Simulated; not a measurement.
# Rb after a short run at 600 K: spectral function in the small cell's zone, part 2 of 2

Wanted: the spectral function A(k,E) of Rb after a short run at 600 K along the parent's path.

DFT, r2SCAN, plane-wave PAW, default files, scalar-relativistic.

So far. Step 2 (Dynamics at 600 K): Mean square displacement at the end: Rb 0.062 Å².

**3. Effective bands**

The supercell folds the bands of 4 small cells together. Projecting each state on the small cell's wave vectors undoes that and gives the initial-state part of what angle-resolved photoemission maps, without matrix elements.

input.yaml reads:

```yaml
crystal:
  lattice:
    - [9.80464532, 0.0, 0.0]
    - [4.90232266, -8.854389805, -8.863006515]
    - [4.90232266, 8.854389805, -8.863006515]
  atoms:
    - { symbol: Rb, position: [0.1441274446, 0.8676764679, 0.631733581] }
    - { symbol: Rb, position: [0.6095110081, 0.8836061531, 0.6245669118] }
    - { symbol: Rb, position: [0.8655536733, 0.3735780103, 0.0962386196] }
    - { symbol: Rb, position: [0.3739788017, 0.3712761397, 0.115092121] }
    - { symbol: Rb, position: [0.48224161, 0.1099067918, 0.8752811388] }
    - { symbol: Rb, position: [-0.0039779917, 0.1309850632, 0.8941385464] }
    - { symbol: Rb, position: [0.2479515203, 0.6277019538, 0.3844218955] }
    - { symbol: Rb, position: [0.7666985305, 0.6045893874, 0.3575070576] }
    - { symbol: Rb, position: [0.1187246028, 0.1235595778, 0.3740573392] }
    - { symbol: Rb, position: [0.6176467291, 0.1424990596, 0.3811667798] }
    - { symbol: Rb, position: [0.8742225576, 0.6246952628, 0.8741189193] }
    - { symbol: Rb, position: [0.3857362903, 0.617085204, 0.8627735391] }
    - { symbol: Rb, position: [0.4889315337, 0.8664549967, 0.135345652] }
    - { symbol: Rb, position: [-0.0114377175, 0.8570637823, 0.1407273217] }
    - { symbol: Rb, position: [0.2572894658, 0.3581301584, 0.6343116505] }
    - { symbol: Rb, position: [0.7504186173, 0.3877447789, 0.6386386512] }
kpoints:
  mp_grid: { grid: [4, 4, 4] }
scf:
  occupations: { method: fermi_dirac, width: 0.05 }
  n_extra_bands: 18
hamiltonian:
  xc: r2scan
  pseudopotentials: { kind: paw }
output:
  forces: true
  stress: true
  dos:
    projected: true
    de: 0.05
    e_range: [-30, 12]
    method: { smearing: { sigma: 0.1, scheme: gaussian } }
  eigenstates:
    kpoints:
      - [0.0, 0.0, 0.0]
      - [0.0, -0.08333333, 0.08333333]
      - [0.0, -0.16666667, 0.16666667]
      - [0.0, -0.25, 0.25]
      - [0.0, -0.33333333, 0.33333333]
      - [0.0, -0.41666667, 0.41666667]
      # [... 33 more points ...]
      - [0.21172, 0.10586, 0.10586]
      - [0.10586, 0.05293, 0.05293]
    e_range: [-9.0, 4.0]
    unfold: { supercell_matrix: [[-2, 2, 2], [-2, 1, 1], [-1, 0, 2]] }
```

On the command line:

```bash
$ dft run input.yaml --threads 8 --pin off --max-ram 12288MiB --backend cpu --events-out ev --progress --plain --runs-dir out
```

Numbers of over 12 decimals in the logs are rounded to 6 here.

What it wrote:

```text
[...]
Crystal: 16 atoms, lattice volume = 1538.869 Å³
Basis set: ecut = 500 eV, 39057 PW (Γ), exchange–correlation on 288×400×400 points (64 copies of the dense FFT grid, shifted against one another)
Bands: 90, of which v1, the nominal top of the filled ones, is band 72 counted from 1 (71 counted from 0)
Symmetry: 1 space group operations
[...]
k-points: 36 of 64 (time reversal used)
[...]
SCF iter   1: F=—  HF=-52446.771207 eV  |F-HF|=—  |Δ(HF+E_count)|=         —  Δρ=2.40e-3  dr2=7.61e-2  dr2_τ=1.02e-2  ethr=1.77e-3  ⟨swp⟩=15.2  Hψ=17512  notcnv=0
[...]
SCF iter  10: F=-52446.877446 eV  HF=-52446.877446 eV  |F-HF|=1.24e-9  |Δ(HF+E_count)|=   1.72e-8  Δρ=2.69e-7  dr2=5.60e-9  dr2_τ=1.25e-10  ethr=6.94e-11  ⟨swp⟩=13.5  Hψ=16283  notcnv=0
SCF 1 converged in 10 iterations: F = -52446.877446 eV  dr2 = 5.60e-9
[...]
NSCF: frozen V_eff on 41 k-points
SCF converged after 10 iterations
Free energy (F): -52446.877446 eV
[...]
Internal energy: -52446.771719 eV  (E = F + TS)
E sigma→0 (E₀):  -52446.824583 eV
Entropy (-TS):   -0.105727 eV (-6.608 meV/atom)
Fermi energy:    1.803722 eV
[...]
--- Forces (eV/Å), atoms counted from 1 ---
  atom   1  Rb    -0.06053643     0.01328420    -0.05088880
  atom   2  Rb     0.05133477     0.05307966     0.12354797
  atom   3  Rb     0.06550013     0.11108515    -0.14058686
  atom   4  Rb    -0.04469889     0.07117207    -0.03156095
  atom   5  Rb     0.13224904    -0.04873256    -0.04476885
  atom   6  Rb    -0.13895627     0.00817242     0.17286761
  atom   7  Rb    -0.02820633     0.01159389     0.03790618
  atom   8  Rb     0.00655869    -0.00498493    -0.02526523
  atom   9  Rb    -0.00465240    -0.06901901    -0.03304853
  atom  10  Rb     0.00819044    -0.08931111     0.07716939
  atom  11  Rb     0.01840250    -0.14366677    -0.01731281
  atom  12  Rb    -0.02739995    -0.04260860    -0.11960616
  atom  13  Rb     0.00365498     0.03650519     0.00805921
  atom  14  Rb     0.00921632    -0.01538545     0.00594560
  atom  15  Rb    -0.00287103     0.01436964    -0.05812558
  atom  16  Rb     0.01221328     0.09444816     0.09566727
  max |Σ_I F_I| component: 1.94e-6 eV/Å
--- Stress (GPa, compression-positive) ---
       -0.020249      -0.008081       0.013068
       -0.008081       0.067209       0.003876
        0.013068       0.003876       0.082566
  P = ⅓ Tr σ = 0.0432 GPa (0.432 kbar)
--- Band table (eV; the first three rows and the last of 36) ---
  k-point 0: bands = [... 68 lower, 1.0005, 1.8991, 1.9148, 2.0576, 2.0683, 2.0920, 2.1057, 2.1092, ... 14 higher]
  k-point 1: bands = [... 68 lower, 1.5393, 1.5622, 1.5759, 1.8895, 1.9134, 1.9667, 1.9978, 2.3204, ... 14 higher]
  k-point 2: bands = [... 68 lower, 1.2354, 1.2712, 1.8219, 1.8430, 1.9214, 1.9536, 2.1639, 2.1677, ... 14 higher]
  k-point 35: bands = [... 68 lower, 1.0101, 1.0308, 1.5310, 1.5424, 1.9849, 1.9893, 2.0270, 2.0344, ... 14 higher]
```

Run time: 6.3 min. Hardware: 8 threads of Arm Neoverse V2, shared host; peak memory 9.9 GiB; 49 min of CPU time.

Numbers from this step:

* free energy: -52446.8774 eV
* energy at zero smearing: -52446.8246 eV
* smearing term TS: 0.1057 eV
* Fermi energy: 1.804 eV
* pressure: 0.04318 GPa
* zero of energy: Fermi level
* share of occupied states in no projected shell: 0.0098 of the occupied states in the window
* DOS at the Fermi level: 12.55 states/eV/cell

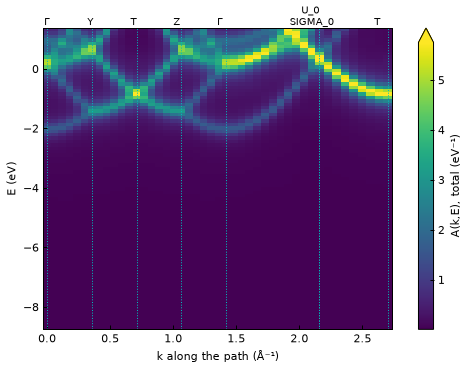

A(k,E), total over k along the path and E. Zero: Fermi level.

Peaks of A(k,E) at the labelled points: for each region the eleven nearest the zero at most, each over 6 % of that point's highest, and the highest may be left out; weight and spread sum the levels within three half widths or 0.3 eV, so near peaks share levels. Peaks of the spectral function:

```
  point  weight on  E (eV)  A (1/eV)  weight near the peak  rms spread of levels (eV)
      Γ      total   -2.02     1.622                 0.985                          0
      Γ      total    0.22     5.177                 3.972                      0.101
      Γ      total    0.92     2.041                 1.534                        0.3
      Y      total   -1.42      3.15                 1.978                      0.027
      Y      total    0.66     4.919                 3.988                      0.113
      T      total   -0.84     6.168                  3.93                      0.024
      Z      total   -1.42     3.163                 1.979                      0.024
      Z      total    0.66     4.774                  3.99                      0.119
SIGMA_0      total    0.34     7.701                 4.976                      0.061
    U_0      total    0.34     7.701                 4.976                      0.061
```

The DOS has structure finer than the step of the table below, so its rows give means over 2.5 eV, whole bins alone (the curve runs from -30.0 to 1.02 eV). Peaks (eV: height): total -13.78: 410; Rb 5s -0.88: 10.7, -0.07: 11.4, 0.23: 12.4, 0.72: 9.84; Rb 5p* 0.72: 17.3; Rb 4p -13.78: 409.

* holds the states left over by the projection beside any projected weight of its own. The DOS by E, zero at the Fermi level; means over each step; values in states/eV/cell:

```
E (eV)  total   Rb 5s  Rb 5p*  Rb 4p
 -17.5      0       0       0      0
 -15.0   24.8  0.0682       0   24.7
 -12.5   13.6  0.0290       0   13.6
 -10.0      0       0       0      0
  -7.5      0       0       0      0
  -5.0      0       0       0      0
  -2.5   1.39    1.37  0.0181      0
```

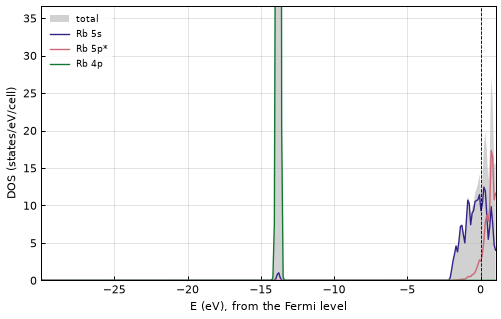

DOS, plotted against E. The peaks of deep states run off the scale.

Simulated valence spectra by photon energy, shown to 13 eV, since a deeper line would dwarf them at some energies; the 100 % can be that line's tail at the edge; this run's widths, added to any smearing of the DOS itself: Gaussian 0.6 eV, Lorentzian 0.2 eV plus 0.08 an eV of depth. Table of intensity by binding energy, zero at the Fermi level; values in % of the maximum within 13 eV:

```
binding energy (eV)  21.2 eV  150 eV  900 eV  1486.7 eV  8047.8 eV
                  0     69.0    3.55    2.22       2.41       5.28
                  2     19.3    1.84    1.34       1.41       2.50
                  4    0.785    1.13    1.11       1.11       1.15
                  6    0.274    1.73    1.72       1.72       1.74
                  8    0.140    3.10    3.10       3.10       3.11
                 10   0.0848    7.16    7.16       7.16       7.17
                 12        -    30.3    30.3       30.3       30.3
```

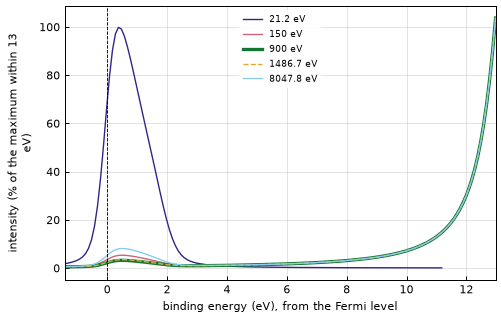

Intensity, plotted against binding energy.

Maxima picked by a test of local sharpness, so broad peaks and shoulders can be missing; peaks within 0.45 eV of a curve's cut are left out. Valence peaks, by row:

```
photon energy (eV)  binding energy (eV)  height (% of the maximum within 13 eV)  main shell  its share (%)
              21.2                  0.4                                     100       Rb 5s          77.25
               150                 13.8                                   216.4       Rb 4p          99.97
               150                  0.5                                   5.317       Rb 5s          86.22
               900                 13.8                                   216.4       Rb 4p          99.98
              1487                 13.8                                   216.4       Rb 4p          99.98
              8048                 13.8                                   216.4       Rb 4p          99.95
              8048                  0.5                                   8.116       Rb 5s          91.22
```

Window up to 1.0 eV. Shell moments, by row:

```
element  shell  occupied states an atom  centre of occupied part (eV)  rms width of occupied part (eV)  centre up to the window's top (eV)  rms width up to the window's top (eV)
     Rb     5s                   0.9382                        -1.029                             1.91                             -0.4738                                  1.685
     Rb     4p                    5.985                        -13.79                          0.09006                              -13.79                                0.09006
     Rb    5p*                  0.07691                       -0.3812                           0.3603                              0.5425                                 0.4258
```

Recipe: projected DOS times atomic cross section and asymmetry factor (unpolarised light, 60° from the beam), occupied states only, Fermi edge at 300 K, a Lorentzian width of 0.2 eV growing by 0.08 eV per eV of binding energy, and a resolution of 0.6 eV. Curves are cut 10 eV under the photon energy, above any shell that the free atom's threshold puts out of reach, or at the lower edge of the window: 11.2 eV at 21.2 eV, 30 eV at 150 eV, 30 eV at 900 eV, 30 eV at 1486.7 eV and 30 eV at 8047.8 eV. A star in tables and legends marks shells that hold the states left over by the projection (1.0 % of the filled ones), a stand-in for orbitals that the files don't project on. Matrix elements of the solid and inelastic losses aren't modelled, nor non-dipole terms, which matter above 3 keV.

Share of each shell in the spectrum's area (%), by photon energy:

```
 shell  21.2 eV  150 eV  900 eV  1486.7 eV  8047.8 eV
 Rb 5s     82.6     1.7     0.9        1.0        2.7
 Rb 4p      0.0    98.3    99.0       98.9       97.3
Rb 5p*     17.4     0.0     0.0        0.0        0.0
```

Cross sections used, in Mb an electron:

```
 shell  21.2 eV  150 eV  900 eV  1486.7 eV  8047.8 eV
 Rb 5s    0.019  0.0038  2.2e-4     9.0e-5     2.9e-6
 Rb 4p        -   0.038  0.0038     0.0014     1.8e-5
Rb 5p*    0.049  0.0012  1.1e-4     3.9e-5     5.0e-7
```

States with weight above 0.08 nearest the zero at Γ of the zone, within the window kept, -2.0 to 1.3 eV (levels that the program groups as degenerate share a row):

```
E (eV)  weight, total
 -2.03           0.98
  0.10           0.96
  0.11           0.97
  0.25           0.11
  0.29           0.64
  0.30           0.60
  0.34           0.21
  0.34           0.25
  0.94           0.97
```

States with weight above 0.08 nearest the zero at Y of the zone, within the window kept, -2.0 to 1.3 eV (levels that the program groups as degenerate share a row):

```
E (eV)  weight, total
  0.50           0.51
  0.54           0.25
  0.54           0.24
  0.55           0.90
  0.70           0.10
  0.71           0.26
  0.74           0.22
  0.75           0.39
  0.76           0.17
  0.76           0.13
```

States with weight above 0.08 nearest the zero at T of the zone, within the window kept, -2.0 to 1.3 eV (levels that the program groups as degenerate share a row):

```
E (eV)  weight, total
 -0.87           0.98
 -0.84           0.98
 -0.83           0.98
 -0.80           0.98
```

States with weight above 0.08 nearest the zero at Z of the zone, within the window kept, -2.0 to 1.3 eV (levels that the program groups as degenerate share a row):

```
E (eV)  weight, total
 -1.40           0.23
 -1.39           0.39
  0.50           0.44
  0.54           0.71
  0.54           0.70
  0.74           0.10
  0.76           0.16
  0.76           0.67
  0.78           0.34
  0.80           0.52
```

At the Fermi level the DOS is 12.55 states/eV a cell.

**4. The host crystal**

System of this step: Rb. The structure is orthorhombic, space group Fddd (No. 70). The conventional cell has a = 4.902 Å, b = 17.709 Å, c = 17.726 Å, α = 90.00°, β = 90.00°, γ = 90.00°. Rb has 3 Rb at 4.60 Å nearest.

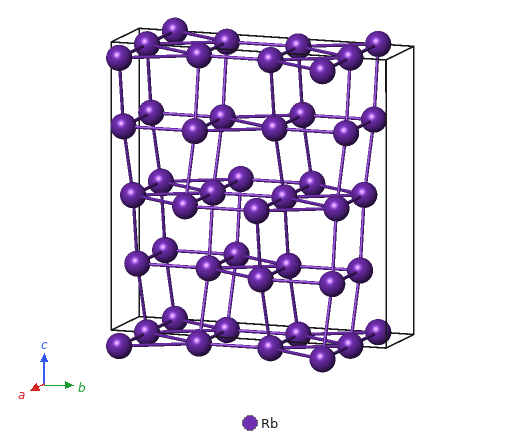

The cell of this step (rubidium purple). 2×1×1 conventional cells are drawn. Some periodic images of atoms are drawn too.

The perfect host is the reference for the supercell.

input.yaml reads:

```yaml
crystal:
  lattice:
    - [0.0, 8.854389805, 8.863006515]
    - [2.45116133, 0.0, 8.863006515]
    - [2.45116133, 8.854389805, 0.0]
  atoms:
    - { symbol: Rb, position: [0.37998075, 0.12001925, 0.37998075] }
    - { symbol: Rb, position: [0.87001925, 0.12998075, 0.87001925] }
    - { symbol: Rb, position: [0.12001925, 0.37998075, 0.12001925] }
    - { symbol: Rb, position: [0.12998075, 0.87001925, 0.12998075] }
kpoints:
  mp_grid: { grid: [10, 10, 10] }
  band_path:
    path:
      - [[0.0, 0.0, 0.0], [0.5, 0.0, 0.5], [1.0, 0.5, 0.5], [0.5, 0.5, 0.0], [0.0, 0.0, 0.0], [0.0, 0.28828, 0.28828]]
      - [[1.0, 0.71172, 0.71172], [1.0, 0.5, 0.5]]
    npoints: 11
scf:
  occupations: { method: fermi_dirac, width: 0.05 }
  n_extra_bands: 12
hamiltonian:
  xc: r2scan
  pseudopotentials: { kind: paw }
output:
  forces: true
  stress: true
  dos:
    projected: true
    de: 0.05
    e_range: [-30, 12]
    nscf_kmesh: { grid: [12, 12, 12] }
  fatbands: true
```

What it wrote:

```text
basis.fft_grid_basis auto: the FFT boxes are laid along the combinations [[1, -1, -1], [0, 1, 0], [0, 0, 1]] of the cell's own vectors, 4.902, 9.196 and 9.187 Å long. The dense box has 36×72×72 points. Along the cell's own vectors, as sized, it would have 96×72×72, 2.67 times as many. basis.fft_grid_basis: typed keeps the cell's own vectors: state it where this run's energies or levels are differenced outside the engine with another run's, or held beside a run that keeps those vectors.
[...]
Crystal: 4 atoms, lattice volume = 384.717 Å³
Basis set: ecut = 500 eV, 9737 PW (Γ), FFT grids on a1−a2−a3, a2, a3, exchange–correlation on 144×288×288 points (64 copies of the dense FFT grid, shifted against one another)
Bands: 30, of which v1, the nominal top of the filled ones, is band 18 counted from 1 (17 counted from 0)
Symmetry: 8 space group operations
[...]
k-points: 171 of 1000
[...]
SCF iter   1: F=—  HF=-13111.732984 eV  |F-HF|=—  |Δ(HF+E_count)|=         —  Δρ=2.38e-3  dr2=1.59e-2  dr2_τ=2.40e-3  ethr=1.77e-3  ⟨swp⟩=10.7  Hψ=32594  notcnv=0  defer=106
[...]
SCF iter   9: F=-13111.758355 eV  HF=-13111.758355 eV  |F-HF|=1.36e-8  |Δ(HF+E_count)|=   1.14e-7  Δρ=1.91e-6  dr2=3.14e-8  dr2_τ=2.63e-9  ethr=2.78e-10  ⟨swp⟩=13.6  Hψ=26414  notcnv=0
SCF 1 converged in 9 iterations: F = -13111.758355 eV  dr2 = 3.14e-8
[...]
SCF converged after 9 iterations
Free energy (F): -13111.758355 eV
[...]
Internal energy: -13111.729277 eV  (E = F + TS)
E sigma→0 (E₀):  -13111.743816 eV
Entropy (-TS):   -0.029077 eV (-7.269 meV/atom)
Fermi energy:    1.804230 eV
[...]
--- Forces (eV/Å), atoms counted from 1 ---
  atom   1  Rb    -0.00000000    -0.00658170    -0.00000000
  atom   2  Rb    -0.00000000     0.00658170     0.00000000
  atom   3  Rb     0.00000000     0.00658170    -0.00000000
  atom   4  Rb     0.00000000    -0.00658170     0.00000000
  max |Σ_I F_I| component: 1.73e-18 eV/Å
--- Stress (GPa, compression-positive) ---
        0.006039       0.000000       0.000000
        0.000000       0.041175      -0.000000
        0.000000      -0.000000       0.043329
  P = ⅓ Tr σ = 0.0302 GPa (0.302 kbar)
--- Band table (eV; the first three rows and the last of 171) ---
  k-point 0: bands = [... 14 lower, -11.9196, -11.9193, -0.2274, 1.8913, 1.9083, 2.1063, 2.1151, 2.7375, ... 8 higher]
  k-point 1: bands = [... 14 lower, -11.9205, -11.9200, -0.1317, 1.8464, 1.8930, 2.2606, 2.3008, 2.7822, ... 8 higher]
  k-point 2: bands = [... 14 lower, -11.9227, -11.9223, 0.1493, 1.8840, 1.9324, 2.6301, 2.6675, 2.8922, ... 8 higher]
  k-point 170: bands = [... 14 lower, -11.9246, -11.9246, 0.3866, 0.3866, 2.3443, 2.3443, 2.5606, 2.5606, ... 8 higher]
```

Wall time 68 s (8 threads); peak memory 3 GiB; 8.9 min of CPU time.

Numbers from this step:

| Quantity | Value |
| --- | --- |
| free energy | -13111.7584 eV |
| energy at zero smearing | -13111.7438 eV |
| smearing term TS | 0.02908 eV |
| symmetry operations | 8 |
| pressure | 0.03018 GPa |
| DOS at the Fermi level | 3.399 states/eV/cell |

The electronic bands at the labelled points (eV, zero at the Fermi level; # counts the bands kept):

```
     point     #1     #2     #3     #4    #5    #6
         Γ  -2.03   0.09   0.10   0.30  0.31  0.93
         Y  -1.42  -1.42   0.54   0.54  0.75  0.75
         T  -0.88  -0.88  -0.80  -0.80  2.15  2.15
         Z  -1.42  -1.42   0.54   0.54  0.76  0.76
         Γ  -2.03   0.09   0.10   0.30  0.31  0.93
        Σ0   0.30   0.31   0.33   0.34  0.37  1.58
jump to U0   0.30   0.31   0.33   0.34  0.37  1.58
         T  -0.88  -0.88  -0.80  -0.80  2.15  2.15
```

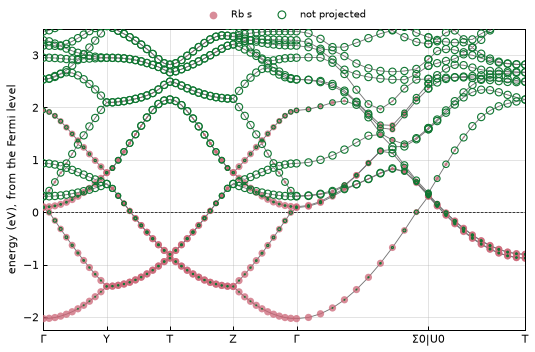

Electronic bands along the path; dots are coloured as in the legend, and their area grows with the weight.

The spectra weight each projected shell by its atomic cross section (Dirac–Hartree–Slater) and angular factor, for unpolarised light with the analyser at 54.7° from the beam. Broadening, on top of any smearing of the DOS itself: a Gaussian of 0.3 eV and a Lorentzian of 0.2 eV plus 0.03 times the binding energy (full widths), Fermi edge at 20 K. Curves are cut 10 eV under the photon energy, above any shell that the free atom's threshold puts out of reach, or at the lower edge of the window: 11.2 eV at 21.2 eV, 15.3 eV at 100 eV, 15.3 eV at 900 eV, 15.3 eV at 1486.7 eV and 15.3 eV at 8047.8 eV. Dipole terms alone, which is rough above 3 keV; no background, satellites or final-state effects.

Share of each shell in the spectrum's area (%), by photon energy:

```
 shell  21.2 eV  100 eV  900 eV  1486.7 eV  8047.8 eV
 Rb 5s     82.6     2.2     0.9        1.0        2.6
 Rb 4p      0.0    97.8    99.1       99.0       97.4
Rb 5p*     17.4     0.0     0.0        0.0        0.0
```

Cross sections used, in Mb an electron:

```
 shell  21.2 eV  100 eV  900 eV  1486.7 eV  8047.8 eV
 Rb 5s    0.019  0.0065  2.2e-4     9.0e-5     2.9e-6
 Rb 4p        -   0.047  0.0038     0.0014     1.8e-5
Rb 5p*    0.049  0.0016  1.1e-4     3.9e-5     5.0e-7
```

At the Fermi level the DOS is 3.40 states/eV a cell.

**5. Outcome**

```yaml
least_gap_of_the_main_run_on_its_meshes_and_path: under 0.05 eV or none
weight_of_the_stored_levels_near_the_edges_6_ev_each_way_at_most_held_by_levels_of_under_half_a_state: 11 %, in 5.0 levels a point
strongest_listed_peak_within_13_ev_of_the_zero_at_21p2_ev: 0.4 eV binding, mostly Rb 5s
```

What this shows: In Rb after a short run at 600 K, 78 % of the unfolded weight of the stored levels near the edges (6 eV each way at most) lies in levels of weight 0.8 or more, which follow one band of the small cell, and 11 % in levels under 0.5; close or degenerate levels can share a band's weight without a visible splitting, and the cell has no clear gap on its mesh. At 21.2 eV the valence spectrum has its highest listed peak within 10.8 eV at 0.4 eV (Rb 5s). The shell named is the one with most of the intensity, cross sections included, not always the one with most states there. The structure comes from a computed Materials Project entry, not from a measurement. Point labels of the unfolded spectra are those of the small cell's ideal zone; band tables of other cells use their own zones, and a strained cell shifts the points a little. One cell of 16 atoms and one direction of each star were sampled; over many such cells the split levels would merge into broadened bands.

[Logs are printed without paths, hosts, clocks, repeated set-up lines and the standing remarks that a program may print on its own settings, such as how far it seeks lower states.]

[Hosts, paths, dates, database ids (printed as entryN), source tags and the programs' standing remarks are cut or masked in the printed files.]

[Maps of the electrostatic potential energy from the program leave out the sawtooth potential of an applied field or a dipole correction, so their vacuum need not be flat; work functions include it.]
